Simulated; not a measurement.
# SnPS3 (Pc): phonons and vibrational spectra, part 2 of 3

How does SnPS3 (Pc) vibrate, and is this structure a minimum?

DFT PBEsol, scalar-relativistic, plane waves, PAW.

So far: Set-up; Relaxation.

In doubt: the program warns that the response may not be converged on this k-mesh (step 4), which bears on the force constants and all frequencies.

## Step 3: Relaxing to small forces for the phonons

Phonons need a cell at rest on their own settings, so the relaxation is repeated with tight tolerances on forces and stress, using the mesh and the filling of the phonon run that follows.

input.yaml

```yaml
crystal:
  lattice:
    - [6.4959461548, 0.0, 0.0037787638]
    - [0.0, 7.4473981341, 0.0]
    - [-6.3027831931, 0.0, 9.1803758435]
  atoms:
    - { symbol: Sn, position: [0.8027024804, 0.3820577424, 0.5257079228] }
    - { symbol: Sn, position: [0.8027024804, 0.6179422576, 0.0257079228] }
    - { symbol: Sn, position: [0.2363391047, 0.1275649264, 0.025746587] }
    - { symbol: Sn, position: [0.2363391047, 0.8724350736, 0.525746587] }
    - { symbol: P, position: [0.8686793978, 0.8624953085, 0.6835218803] }
    - { symbol: P, position: [0.8686793978, 0.1375046915, 0.1835218803] }
    - { symbol: P, position: [0.1332304864, 0.6451040503, 0.8190638485] }
    - { symbol: P, position: [0.1332304864, 0.3548959497, 0.3190638485] }
    - { symbol: S, position: [0.0992644421, 0.0556767328, 0.6921207088] }
    - { symbol: S, position: [0.0992644421, 0.9443232672, 0.1921207088] }
    - { symbol: S, position: [0.9087607702, 0.4460783676, 0.8076655847] }
    - { symbol: S, position: [0.9087607702, 0.5539216324, 0.3076655847] }
    - { symbol: S, position: [0.7039924385, 0.9461338515, 0.7833496837] }
    - { symbol: S, position: [0.7039924385, 0.0538661485, 0.2833496837] }
    - { symbol: S, position: [0.3772108928, 0.7499381697, 0.0194695245] }
    - { symbol: S, position: [0.3772108928, 0.2500618303, 0.5194695245] }
    - { symbol: S, position: [0.6283129097, 0.7471898088, 0.4859874581] }
    - { symbol: S, position: [0.6283129097, 0.2528101912, 0.9859874581] }
    - { symbol: S, position: [0.2866070774, 0.5640225003, 0.7106668017] }
    - { symbol: S, position: [0.2866070774, 0.4359774997, 0.2106668017] }
kpoints:
  mp_grid: { grid: [4, 4, 4] }
hamiltonian:
  xc: pbesol
scf:
  occupations: { method: fixed }
output:
  forces: true
  stress: true
  eigenvalues: true
relax:
  adjacent_minimum: "off"
  f_tol: 0.001
  max_steps: 60
  cell: { stress_tol: 0.01 }
```

Launch:

```sh
$ dft run input.yaml --threads 16 --pin off --max-ram 61440MiB --backend cuda --events-out ev --progress --plain --runs-dir out
```

Numbers of over 12 decimals in the logs are rounded to 6 here.

The program printed:

```text
[...]
GPU FFT provider: cuFFT
GPU libraries: cuBLAS 13.8.1, cuFFT 12.4.0, cuSOLVER 12.3.2
[...]
Crystal: 20 atoms, lattice volume = 444.305 Å³
Basis set: ecut = 420 eV, 8685 PW (Γ), exchange–correlation on 90×100×150 points (8 copies of the dense FFT grid, shifted against one another)
[...]
- { symbol: S, position: [0.704066, 0.945958, 0.783430] }
    - { symbol: S, position: [0.704066, 0.054042, 0.283430] }
    - { symbol: S, position: [0.377396, 0.749834, 0.019531] }
    - { symbol: S, position: [0.377396, 0.250166, 0.519531] }
    - { symbol: S, position: [0.628151, 0.747179, 0.485921] }
    - { symbol: S, position: [0.628151, 0.252821, 0.985921] }
    - { symbol: S, position: [0.286499, 0.563891, 0.710650] }
    - { symbol: S, position: [0.286499, 0.436109, 0.210650] }
[key lines of the parts left out:]
SCF converged after 7 iterations
Free energy (F): -37385.637915 eV
Fermi energy:    6.303892 eV
P = ⅓ Tr σ = 0.0004 GPa (0.004 kbar)
```

The job ended after 9.4 s (1 × NVIDIA GB200 with 16 threads of Arm Neoverse V2, shared host; peak memory 1.2 GiB; 15 s of CPU time).

Little changed from the start: no atom moved by 0.005 Å and no cell edge by 0.1 %.

This step gave:

```yaml
pressure: 3.64e-4 GPa
volume_per_atom: 22.21 Å³
```

The largest force component left is 0.90 meV/Å and the pressure is 0.000 GPa, within the tolerances set. The cell now holds 22.21 Å³/atom.

## Step 4: Zone-centre response

The zone centre is the only wavevector solved here; it holds the modes that light can see, as far as symmetry allows. The response to a homogeneous field gives the Born charges and the dielectric tensor, and its change with displacement the Raman tensors.

input.yaml

```yaml
crystal:
  lattice:
    - [6.4968430959, 0.0, 0.0039569868]
    - [0.0, 7.4464488321, 0.0]
    - [-6.3034005526, 0.0, 9.1785929558]
  atoms:
    - { symbol: Sn, position: [0.8026934793, 0.3821043659, 0.5256460536] }
    - { symbol: Sn, position: [0.8026934793, 0.6178956341, 0.0256460536] }
    - { symbol: Sn, position: [0.236363766, 0.127319553, 0.0256829395] }
    - { symbol: Sn, position: [0.236363766, 0.872680447, 0.5256829395] }
    - { symbol: P, position: [0.8686694692, 0.8624222735, 0.6835218392] }
    - { symbol: P, position: [0.8686694692, 0.1375777265, 0.1835218392] }
    - { symbol: P, position: [0.1332412112, 0.6450067757, 0.8190792508] }
    - { symbol: P, position: [0.1332412112, 0.3549932243, 0.3190792508] }
    - { symbol: S, position: [0.0991858299, 0.0556698973, 0.6921250021] }
    - { symbol: S, position: [0.0991858299, 0.9443301027, 0.1921250021] }
    - { symbol: S, position: [0.9088331456, 0.4459628387, 0.8077136841] }
    - { symbol: S, position: [0.9088331456, 0.5540371613, 0.3077136841] }
    - { symbol: S, position: [0.7040663694, 0.9459584152, 0.7834295069] }
    - { symbol: S, position: [0.7040663694, 0.0540415848, 0.2834295069] }
    - { symbol: S, position: [0.3773963688, 0.7498338075, 0.0195309749] }
    - { symbol: S, position: [0.3773963688, 0.2501661925, 0.5195309749] }
    - { symbol: S, position: [0.6281509907, 0.7471794504, 0.4859209975] }
    - { symbol: S, position: [0.6281509907, 0.2528205496, 0.9859209975] }
    - { symbol: S, position: [0.2864993699, 0.5638911149, 0.7106497515] }
    - { symbol: S, position: [0.2864993699, 0.4361088851, 0.2106497515] }
kpoints:
  mp_grid: { grid: [4, 4, 4] }
hamiltonian:
  xc: pbesol
scf:
  occupations: { method: fixed }
output:
  eigenvalues: true
phonons:
  method: dfpt
  dielectric: true
  rigid_motions: translations
  raman: true
```

The program printed:

```text
[...]
concurrent solve slots: 12 of 16 are kept, ahead of what memory takes: no pass of the eigensolver takes more rounds on 12
[...]
GPU FFT provider: cuFFT
GPU libraries: cuBLAS 13.8.1, cuFFT 12.4.0, cuSOLVER 12.3.2
[...]
Crystal: 20 atoms, lattice volume = 444.231 Å³
Basis set: ecut = 420 eV, 8685 PW (Γ), exchange–correlation on 90×100×160 points (8 copies of the dense FFT grid, shifted against one another)
Bands: 94, of which v1, the nominal top of the filled ones, is band 74 counted from 1 (73 counted from 0)
Symmetry: 2 space group operations
k-points: 36 of 64 (irreducible under 1 space group operation, time reversal used)
[...]
GPU buffer pool allocated for 180000 grid points (all kernels)
[...]
SCF iter   1: F=—  HF=-37385.677008 eV  |F-HF|=—  |Δ(HF+E_count)|=         —  Δρ=4.47e-3  dr2=1.27e-1  ethr=1.77e-3  ⟨swp⟩=6.0  Hψ=13291  notcnv=0  defer=638
[...]
SCF iter  11: F=-37385.637915 eV  HF=-37385.637915 eV  |F-HF|=2.18e-11  |Δ(HF+E_count)|=  1.16e-10  Δρ=6.03e-8  dr2=2.83e-11  ethr=1.00e-12  ⟨swp⟩=18.8  Hψ=28528  notcnv=0
SCF 1 converged in 11 iterations: F = -37385.637915 eV  dr2 = 2.83e-11
[...]
NSCF: frozen V_eff on 1 k-points
[...]
NSCF: frozen V_eff on 30 k-points, pencils in batches of 32, up to order 376
[...]
DFPT response loops at q = (0, 0, 0) (fractional): preconditioner auto → Resta (q_TF=auto, 2.272 Å⁻¹)  ε∞=6.1 (no band partly filled); β = 1.00, the filter's whole step (`scf.mixing.beta` (0.50) is not read by the response loops at its default; to damp them type it under 1.00, their step now; it binds the ground state too); Anderson in place of MSR1; while a model of the screening serves, it and β = 1 on shorter waves in the place of filter and β
[...]
DFPT response loops at Γ: preconditioner auto → Resta (q_TF=auto, 2.272 Å⁻¹)  ε∞=6.1 (no band partly filled); β = 1.00, the filter's whole step (`scf.mixing.beta` (0.50) is not read by the response loops at its default; to damp them type it under 1.00, their step now; it binds the ground state too); Broyden in place of MSR1
── the response to a field inside a basis, on 12×8×8 k-points: an SCF that follows is theirs, and a resumed run solves both again ──
[...]
GPU FFT provider: cuFFT
GPU libraries: cuBLAS 13.8.1, cuFFT 12.4.0, cuSOLVER 12.3.2
[...]
Bands: 75, of which v1, the nominal top of the filled ones, is band 74 counted from 1 (73 counted from 0)
k-points: 192 of 768 (time reversal used)
[...]
GPU buffer pool allocated for 180000 grid points (all kernels)
GPU transforms: band sums: pruned to the plane-wave sphere, on 45×50×75
Eigensolver: Dense (192 Hₖ)
SCF iter   1: F=—  HF=-37385.406574 eV  |F-HF|=—  |Δ(HF+E_count)|=         —  Δρ=4.60e-4  dr2=2.79e-4  ethr=1.00e-1
[...]
SCF iter   8: F=-37385.406653 eV  HF=-37385.406653 eV  |F-HF|=7.28e-12  |Δ(HF+E_count)|=  8.00e-11  Δρ=4.11e-8  dr2=1.47e-11  ethr=1.00e-12
SCF 1 converged in 8 iterations: F = -37385.406653 eV  dr2 = 1.47e-11
[...]
WARN: field response: ε∞ stands inside a basis, on 12×8×8 points; the force constants stand on the 4×4×4 k-mesh, whose period is 11.53 times the interband length at k = (-0.5000, -0.5000, 0.0000), direct gap 1.899 eV, under 14: take them and everything formed from them as unconverged, and compare with a denser kpoints.mp_grid
SCF converged after 11 iterations
Free energy (F): -37385.637915 eV
[...]
Internal energy: -37385.637915 eV  (E = F + TS)
E sigma→0 (E₀):  -37385.637915 eV
Fermi energy:    6.303892 eV
[...]
--- Band table (eV; the first three rows and the last of 36) ---
  k-point 0: bands = [... 70 lower, 5.6147, 5.9426, 5.9456, 6.0717, 8.1909, 8.4620, 8.7730, 8.8070, ... 16 higher]
  k-point 1: bands = [... 70 lower, 5.5731, 5.7746, 5.9378, 6.0384, 8.3798, 8.6181, 8.8725, 8.9046, ... 16 higher]
  k-point 2: bands = [... 70 lower, 5.6976, 5.6976, 5.9189, 5.9189, 8.6372, 8.6372, 8.8522, 8.8522, ... 16 higher]
  k-point 35: bands = [... 70 lower, 5.5255, 5.5255, 5.9524, 5.9524, 8.7871, 8.7871, 8.9794, 8.9794, ... 16 higher]
--- Phonons (Γ-DFPT): 30 representative perturbations + reference (Σ response iterations 149) ---
  k mesh reduced under 1 symmetry operation, with k and −k counted as one. Each operation leaves every solved perturbation unchanged. A smaller set is not considered because the run solves the response to a homogeneous field
  ASR residual: 1.764e-4 → 0.000e0 eV/Å²; symmetrization residual: 1.161e-8 eV/Å²
  ASR residual per site (eV/Å²): 2.65e-5 2.65e-5 2.15e-5 2.15e-5 1.19e-5 1.19e-5 4.58e-6 4.58e-6 1.76e-4 1.76e-4 1.39e-4 1.39e-4 3.48e-5 3.48e-5 8.73e-5 8.73e-5 2.21e-5 2.21e-5 3.29e-5 3.29e-5
  Γ frequencies (cm⁻¹): 0.00 0.00 0.00 39.24 42.44 43.08 52.39 55.59 59.99 62.83 69.58 70.23 76.88 77.38 85.38 91.64 96.70 97.22 105.05 113.21 115.95 119.56 126.15 134.25 139.37 140.73 149.97 152.29 168.40 171.34 174.90 178.07 184.05 186.79 195.61 202.80 205.09 213.27 228.90 233.15 236.32 243.26 247.65 255.97 260.04 260.86 367.81 367.88 425.02 428.06 533.95 535.92 544.34 547.77 549.51 553.03 563.95 567.43 568.28 576.72
  ε∞ (high-frequency dielectric tensor):
        9.407504     0.000000     0.233156
        0.000000     9.205611     0.000000
        0.233156     0.000000     9.721899
  ε⁰ (static dielectric tensor: ions relaxed, cell fixed):
       41.363738    -0.000000    -4.886130
       -0.000000    36.354207     0.000000
       -4.886130     0.000000    52.069155
  ε⁰ − ε∞ (ionic part):
       31.956235    -0.000000    -5.119286
       -0.000000    27.148596     0.000000
       -5.119286     0.000000    42.347256
  softest optical mode at Γ: 39.24 cm⁻¹; the repairs (sum rule, projections) moved no ω² at Γ by more than (1.23 cm⁻¹)²
  Born effective charges Z* (e; rows j = field, columns β = displacement):
    site 0:
         3.95288    0.16711    0.05347
         0.33681    4.33307    0.40494
         0.17797    0.72903    4.49504
    site 1:
         3.95288   -0.16711    0.05347
        -0.33681    4.33307   -0.40494
         0.17797   -0.72903    4.49504
    site 2:
         4.58280   -0.14201   -0.38345
         0.26058    3.90794    0.17106
         0.01463    0.53639    4.37130
    site 3:
         4.58280    0.14201   -0.38345
        -0.26058    3.90794   -0.17106
         0.01463   -0.53639    4.37130
    site 4:
         2.73162    0.81091    0.05548
         1.17133    1.94438    1.11823
        -0.33098    0.16936    1.44322
    site 5:
         2.73162   -0.81091    0.05548
        -1.17133    1.94438   -1.11823
        -0.33098   -0.16936    1.44322
    site 6:
         1.80090    0.56570    0.27875
         1.19240    1.73026    0.71909
        -0.55083    0.68615    2.59308
    site 7:
         1.80090   -0.56570    0.27875
        -1.19240    1.73026   -0.71909
        -0.55083   -0.68615    2.59308
    site 8:
        -2.27769   -0.04176    0.75285
        -0.46993   -2.84794    0.04019
         0.77029    0.24211   -1.42994
    site 9:
        -2.27769    0.04176    0.75285
         0.46993   -2.84794   -0.04019
         0.77029   -0.24211   -1.42994
    site 10:
        -1.62908   -0.16239    0.74384
[...]
site 11:
[...]
site 12:
[...]
site 13:
[...]
site 14:
[...]
site 15:
[...]
site 16:
        -2.13312    0.49870   -0.29823
         0.71566   -2.20104   -0.69094
        -0.18070   -0.39459   -1.60545
    site 17:
        -2.13312   -0.49870   -0.29823
        -0.71566   -2.20104    0.69094
        -0.18070    0.39459   -1.60545
    site 18:
        -2.28344   -0.71504   -0.21661
        -0.55992   -1.51646    0.17955
         0.14976   -0.07464   -2.67856
    site 19:
        -2.28344    0.71504   -0.21661
         0.55992   -1.51646   -0.17955
         0.14976    0.07464   -2.67856
  Z* charge neutrality: 1.877e-2 e pre-enforcement
  solved inside a basis spanned on kpoints, on 12×8×8 k-points, taken by the longest dipole's decay: ε∞ is read to err by 4.6e-2, Z* by 9.5e-2 e (field_mesh: kpoints solves on kpoints); Z* is corrected for what the basis lacks
  Raman tensors (in the event stream and the table raman_tensors.tsv): an entry may err by 3.3e-1 Å², one of the second-order susceptibility by 6.1e-1 pm/V (basis, points and sum rule); their sum over the sites missed zero by 1.268e-1 Å² ahead of its enforcement
  optical modes at Γ without the LO–TO term, one row a degenerate level:
      ω (cm⁻¹)  modes    IR ((D/Å)²/amu)  static Raman (Å⁴/amu)  depolarisation
         39.24      1             0.7377               209.5568           0.546
         42.44      1             2.5123               168.2554           0.446
         43.08      1             0.0106                44.5558           0.750
         52.39      1             5.4043                29.8632           0.750
         55.59      1             7.6226               889.3080           0.068
         59.99      1             1.4048               127.9196           0.750
         62.83      1            15.7940               370.6327           0.137
         69.58      1             6.7637               314.4226           0.063
         70.23      1             0.2194                52.5812           0.750
         76.88      1            15.1620                65.0383           0.750
         77.38      1            25.3137               390.5845           0.387
         85.38      1             2.1872                83.3792           0.750
         91.64      1             2.7740               322.0317           0.609
         96.70      1             2.4520               426.0164           0.043
         97.22      1             0.0419                 5.5532           0.750
        105.05      1             0.0190                22.7321           0.750
        113.21      1             1.2412                84.6124           0.737
        115.95      1             0.0025                 6.8203           0.750
        119.56      1             0.7209               181.2514           0.658
        126.15      1             0.0004                 3.9825           0.750
        134.25      1             1.0746               225.1378           0.750
        139.37      1             0.1723                90.1719           0.232
        140.73      1             0.2348                68.6684           0.750
        149.97      1             0.0830                77.7489           0.750
        152.29      1             1.0123               271.2931           0.375
        168.40      1             0.6204               457.6177           0.725
        171.34      1             1.1407               527.2675           0.380
        174.90      1             0.6797               117.5870           0.750
        178.07      1             0.0003              1055.5927           0.750
        184.05      1             0.4881               486.4458           0.168
        186.79      1             0.2459               253.9139           0.750
        195.61      1             1.4284               782.2180           0.582
        202.80      1             6.6381                15.7962           0.491
        205.09      1             0.2636               124.1791           0.750
        213.27      1             0.0173                25.9584           0.750
        228.90      1             6.3656               360.7239           0.252
        233.15      1             0.3201               438.9804           0.375
        236.32      1             0.2347               180.5330           0.750
        243.26      1             1.6153                94.0077           0.750
        247.65      1             0.1806               864.1544           0.722
[...]
optical modes at Γ + LO–TO along q̂ = [1.0000, 0.0000, 0.0000]:
      ω (cm⁻¹)  modes    IR ((D/Å)²/amu)  static Raman (Å⁴/amu)  depolarisation
[...]
optical modes at Γ + LO–TO along q̂ = [0.0000, 1.0000, 0.0000]:
      ω (cm⁻¹)  modes    IR ((D/Å)²/amu)  static Raman (Å⁴/amu)  depolarisation
[...]
optical modes at Γ + LO–TO along q̂ = [0.0000, 0.0000, 1.0000]:
      ω (cm⁻¹)  modes    IR ((D/Å)²/amu)  static Raman (Å⁴/amu)  depolarisation
[...]
425.02      1             2.1885                 4.1218           0.750
        430.11      1             4.4787                 5.8147           0.541
        534.08      1             3.3062              1973.2741           0.066
        535.92      1             1.0054               240.3399           0.750
        546.48      1             2.9177              1443.6256           0.465
        547.77      1             1.4363                99.6748           0.750
        550.23      1            17.3412               522.9792           0.269
        553.03      1            20.8092                46.2102           0.750
        564.09      1            13.5450              1634.6815           0.465
        568.28      1             0.0027               475.5514           0.750
        576.72      1             9.9396               222.3454           0.750
        576.87      1            26.4501               313.9986           0.497
```

It took 3.2 min on 1 × NVIDIA GB200 with 16 threads; peak memory 28 GiB.

In the SCF lines HF is the Harris–Foulkes energy and dr2 the Hartree energy of the density residual, in eV; the loop may stop once dr2 is under the threshold and the program's other checks hold. Hψ counts applications of the Hamiltonian.

Numbers from this step:

- sum-rule residual before enforcement: 1.76e-4 eV/Å²
- miss of the charge sum rule: 0.01877 e
- estimated error of the dielectric tensor: 0.04582
- estimated error of the Born charges: 0.09521 e
- point group: m
- highest optical mode at the zone centre (no LO-TO term): 576.7 cm⁻¹
- lowest optical zone-centre mode: 39.24 cm⁻¹
- mean high-frequency dielectric constant: 9.445
- largest Born charge (third of the trace): 4.287 e
- mean static dielectric constant: 43.26
- top of the zone-centre spectrum with the field: 584.2 cm⁻¹

Without the LO-TO term. Patterns of degenerate modes are one choice out of their space. Modes at Γ, with each element's share of the kinetic energy; the lowest 24 and highest 6 of 60:

| mode | frequency (cm⁻¹) | symmetry | Sn % | P % | S % |
| --- | --- | --- | --- | --- | --- |
| 1 | 0.0 | acoustic | 48 | 13 | 39 |
| 2 | 0.0 | acoustic | 48 | 13 | 39 |
| 3 | 0.0 | acoustic | 48 | 13 | 39 |
| 4 | 39.2 | A' | 96 | 1 | 4 |
| 5 | 42.4 | A' | 95 | 1 | 4 |
| 6 | 43.1 | A'' | 93 | 1 | 6 |
| 7 | 52.4 | A'' | 80 | 7 | 13 |
| 8 | 55.6 | A' | 70 | 7 | 24 |
| 9 | 60.0 | A'' | 79 | 6 | 15 |
| 10 | 62.8 | A' | 76 | 6 | 18 |
| 11 | 69.6 | A' | 73 | 8 | 19 |
| 12 | 70.2 | A'' | 84 | 5 | 11 |
| 13 | 76.9 | A'' | 62 | 12 | 26 |
| 14 | 77.4 | A' | 48 | 11 | 41 |
| 15 | 85.4 | A'' | 63 | 8 | 29 |
| 16 | 91.6 | A' | 7 | 15 | 78 |
| 17 | 96.7 | A' | 20 | 16 | 64 |
| 18 | 97.2 | A'' | 18 | 13 | 69 |
| 19 | 105.0 | A'' | 25 | 6 | 69 |
| 20 | 113.2 | A' | 7 | 9 | 85 |
| 21 | 116.0 | A'' | 9 | 5 | 86 |
| 22 | 119.6 | A' | 2 | 4 | 95 |
| 23 | 126.2 | A'' | 5 | 22 | 74 |
| 24 | 134.2 | A'' | 1 | 5 | 94 |
| 55 | 549.5 | A' | 0 | 66 | 34 |
| 56 | 553.0 | A'' | 0 | 62 | 38 |
| 57 | 564.0 | A' | 0 | 63 | 37 |
| 58 | 567.4 | A' | 0 | 64 | 36 |
| 59 | 568.3 | A'' | 0 | 63 | 36 |
| 60 | 576.7 | A'' | 0 | 63 | 37 |

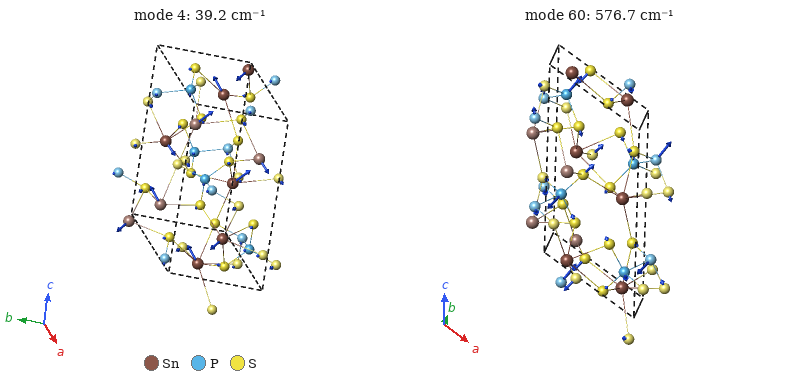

Displacement patterns of modes 4 and 60 at Γ; arrows are exaggerated. Some periodic images of atoms are drawn too.

(Part 2 of 3 ends here.)

[Logs are printed without paths, hosts, clocks, repeated set-up lines and the standing remarks that a program may print on its own settings, such as how far it seeks lower states.]

[Hosts, paths, dates, database ids (printed as entryN), source tags and the programs' standing remarks are cut or masked in the printed files.]
